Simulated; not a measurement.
# Majority and minority states of 1T-VSe₂ bilayer

1T-VSe₂ bilayer; a = 3.355 Å in the plane. Computed with PBEsol (a plane-wave cutoff of 420 eV and 12 × 12 × 1 k-points). Moments: V 0.5 μB, all in one direction; whether another order lies lower isn't shown here. The curves are smoothed (Gaussian, σ = 0.11 eV).

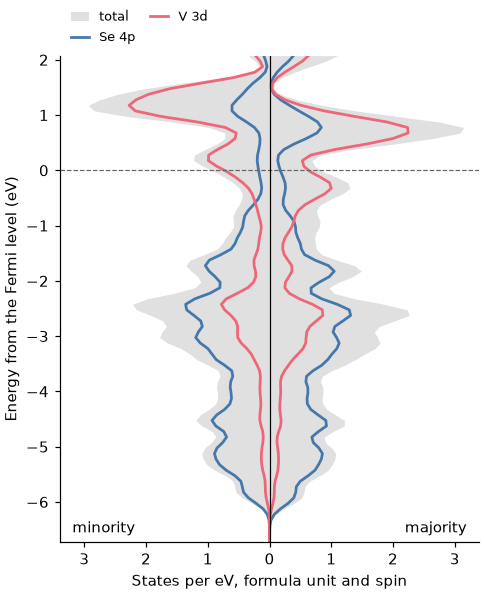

Filled majority states outnumber filled minority ones by 0.56 per formula unit: that is the net spin moment in μB. At the Fermi level the two spins have 0.76 (majority) and 0.85 (minority) states per eV and formula unit. A measurement may find a gap here, which a calculation loses easily through its functional, its magnetic order or a cell that keeps atoms alike.

The real material distorts into a charge-density wave below some temperature, which this small cell can't hold.

Run time: 22 s on 4 threads of Arm Neoverse V1, shared host (SCF, states at listed k-points and DOS, PBEsol, spin-polarised, VSe2, 6 atoms, k-mesh 12×12×1, cutoff 420 eV).
